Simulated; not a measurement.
**Run report: C5H11F3Ge, single-point calculation**

- system: C5H11F3Ge, SMILES CC(C)(C)[CH2][Ge]([F])([F])[F]
- method: RKS wPBEh/STO-3G

The geometry comes from this level: PBE0-D4/def2-TZVP. Figures and captions count atoms from 1; the log counts them from 0 in places.

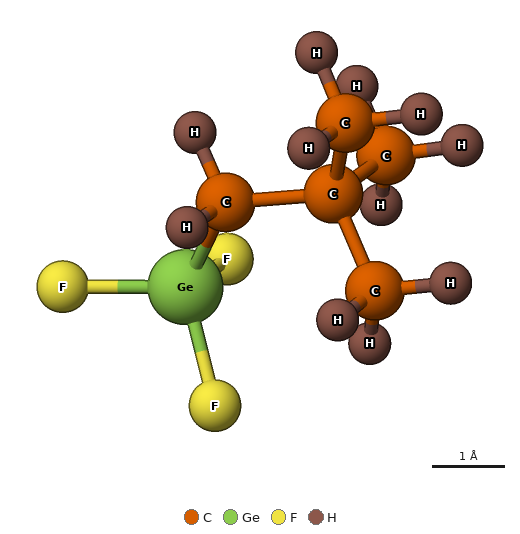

The structure as given in the input (ball-and-stick view, seen at a tilt). Sticks mark near contacts.

**Input file**
```yaml
crystal:
  periodic: [false, false, false]
  atoms:
    - {symbol: C, position_ang: [0.655273, -0.363686, -1.433625]}
    - {symbol: C, position_ang: [0.431112, -0.361412, 0.075715]}
    - {symbol: C, position_ang: [1.760539, -0.626056, 0.782098]}
    - {symbol: C, position_ang: [-0.565391, -1.452732, 0.455657]}
    - {symbol: C, position_ang: [-0.067822, 1.012400, 0.545228]}
    - {symbol: Ge, position_ang: [-1.740546, 1.652715, -0.164205]}
    - {symbol: F, position_ang: [-3.113935, 0.682872, 0.187101]}
    - {symbol: F, position_ang: [-1.791344, 1.861893, -1.868285]}
    - {symbol: F, position_ang: [-2.123234, 3.199138, 0.476653]}
    - {symbol: H, position_ang: [1.358407, 0.419205, -1.730636]}
    - {symbol: H, position_ang: [-0.273637, -0.203539, -1.986676]}
    - {symbol: H, position_ang: [1.069287, -1.323413, -1.751804]}
    - {symbol: H, position_ang: [1.636774, -0.633865, 1.868328]}
    - {symbol: H, position_ang: [2.164420, -1.596616, 0.483334]}
    - {symbol: H, position_ang: [2.501234, 0.137692, 0.530440]}
    - {symbol: H, position_ang: [-0.175104, -2.433894, 0.175097]}
    - {symbol: H, position_ang: [-0.750920, -1.461836, 1.533163]}
    - {symbol: H, position_ang: [-1.527489, -1.322727, -0.046219]}
    - {symbol: H, position_ang: [-0.198226, 1.028619, 1.632111]}
    - {symbol: H, position_ang: [0.659002, 1.794343, 0.302626]}
basis:
  gaussian: {orbitals: STO-3G}
hamiltonian: {xc: {name: wPBEh}}
output: {forces: true}
```

Run as:
```bash
dft run in.yaml --threads 4 --pin off --events-out ev --progress --plain --max-ram 46080MiB --backend cpu
```

**The program's output**
```
Functional definition: wPBEh
  name "wPBEh"
  cite "Heyd, Scuseria & Ernzerhof, J. Chem. Phys. 118, 8207 (2003) doi:10.1063/1.1564060"
  cite "Krukau, Vydrov, Izmaylov & Scuseria, J. Chem. Phys. 125, 224106 (2006) doi:10.1063/1.2404663"
  cite "Heyd & Scuseria, J. Chem. Phys. 120, 7274 (2004) doi:10.1063/1.1668634"
  cite "Ernzerhof & Perdew, J. Chem. Phys. 109, 3313 (1998) doi:10.1063/1.476928"
  cite "Perdew, Burke & Ernzerhof, Phys. Rev. Lett. 77, 3865 (1996) doi:10.1103/PhysRevLett.77.3865"
  parent pbe
  parameter a = 0.25
  parameter omega = 0.11/bohr
  exchange = wpbe_x - a*pbe_x_sr(omega) + a*exact_x_sr(omega)
  correlation = pbe_c
930 factors; integrals over basis functions are off by at most 3.7e-5 eV
122 factors; integrals over basis functions are off by at most 1.9e-7 eV
mean field evaluation 1: about -69180.9259 eV, gradient 3.0e1 eV
mean field evaluation 2: about -69181.2611 eV, gradient 2.9e1 eV
mean field evaluation 4: about -69184.2571 eV, gradient 1.5e0 eV
mean field evaluation 8: about -69184.2489 eV, gradient 3.8e-2 eV
mean field -69184.24886244 eV, -2542.4742509265 hartree, gradient 2.6e-5 eV, S^2 0.000000; 0 other end points of the search recorded, 0 dependent functions left out
the calculation of the forces begins
reference -69184.24889020 eV, -2542.4742519465 hartree; 50, 50 occupied and 19, 19 virtual orbitals, 930 factors
Total energy: -69184.24889020 eV, -2542.4742519465 hartree
Atom 0 at     0.655273    -0.363686    -1.433625 Å, force     0.211535    -0.076970    -0.872680 eV/Å
Atom 1 at     0.431112    -0.361412     0.075715 Å, force    -0.001222     0.454777     0.261121 eV/Å
Atom 2 at     1.760539    -0.626056     0.782098 Å, force     0.805965    -0.353137     0.317133 eV/Å
Atom 3 at    -0.565391    -1.452732     0.455657 Å, force    -0.501681    -0.712850     0.229984 eV/Å
Atom 4 at    -0.067822     1.012400     0.545228 Å, force    -1.780346     1.413101    -0.333413 eV/Å
Atom 5 at    -1.740546     1.652715    -0.164205 Å, force    -0.020336    -0.108713    -0.075885 eV/Å
Atom 6 at    -3.113935     0.682872     0.187101 Å, force     0.566703     0.381190    -0.161155 eV/Å
Atom 7 at    -1.791344     1.861893    -1.868285 Å, force     0.017614    -0.109144     0.692931 eV/Å
Atom 8 at    -2.123234     3.199138     0.476653 Å, force     0.095205    -0.589588    -0.277096 eV/Å
Atom 9 at     1.358407     0.419205    -1.730636 Å, force     0.127284     0.136809     0.009783 eV/Å
Atom 10 at    -0.273637    -0.203539    -1.986676 Å, force    -0.263975     0.087674    -0.035884 eV/Å
Atom 11 at     1.069287    -1.323413    -1.751804 Å, force     0.078505    -0.183341    -0.067205 eV/Å
Atom 12 at     1.636774    -0.633865     1.868328 Å, force    -0.073166     0.018438     0.167861 eV/Å
Atom 13 at     2.164420    -1.596616     0.483334 Å, force     0.105095    -0.198611    -0.046587 eV/Å
Atom 14 at     2.501234     0.137692     0.530440 Å, force     0.077871     0.153258    -0.065855 eV/Å
Atom 15 at    -0.175104    -2.433894     0.175097 Å, force     0.069615    -0.191508    -0.053014 eV/Å
Atom 16 at    -0.750920    -1.461836     1.533163 Å, force     0.015684     0.037090     0.182992 eV/Å
Atom 17 at    -1.527489    -1.322727    -0.046219 Å, force    -0.201034     0.142603    -0.131864 eV/Å
Atom 18 at    -0.198226     1.028619     1.632111 Å, force     0.301978    -0.180511     0.181243 eV/Å
Atom 19 at     0.659002     1.794343     0.302626 Å, force     0.368706    -0.120565     0.077591 eV/Å
Dipole moment:     0.298802    -0.138641     0.112749 e Å
```

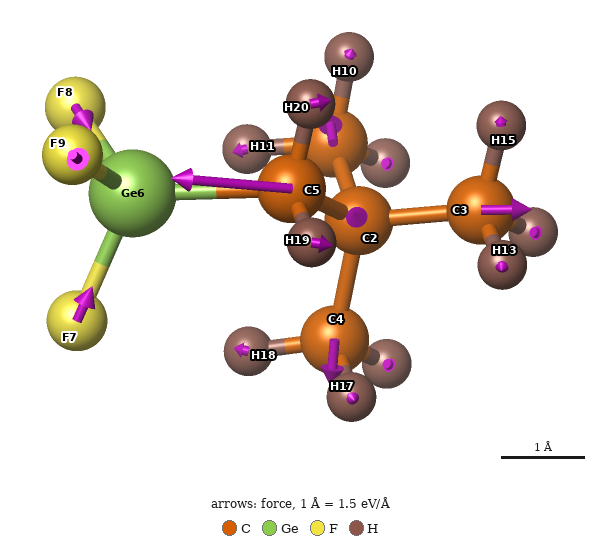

Forces on the atoms as pink arrows (ball-and-stick view, seen at a tilt; atoms are numbered from 1 in the order of the input); the smallest are left out. The largest act on C5 (2.30 eV/Å); C3 (0.94 eV/Å); C1, C4 (0.90 eV/Å); F7, F8 (0.70 eV/Å). The geometry is not a stationary point of this energy.

**Summary**

- outcome: converged
- total energy: −69184.2489 eV
- SCF solution under orbital rotations: stable
- largest force (length of the vector): 2.297 eV/Å
- dipole moment: 1.67 D
- hardware: 4 CPU threads, shared host
- wall time: 2.8 s (CPU time 6.1 s)
- peak memory: 1.1 GiB

Hardware: 4 threads of AMD EPYC 7R13. The machine was shared, and the program was a development build.
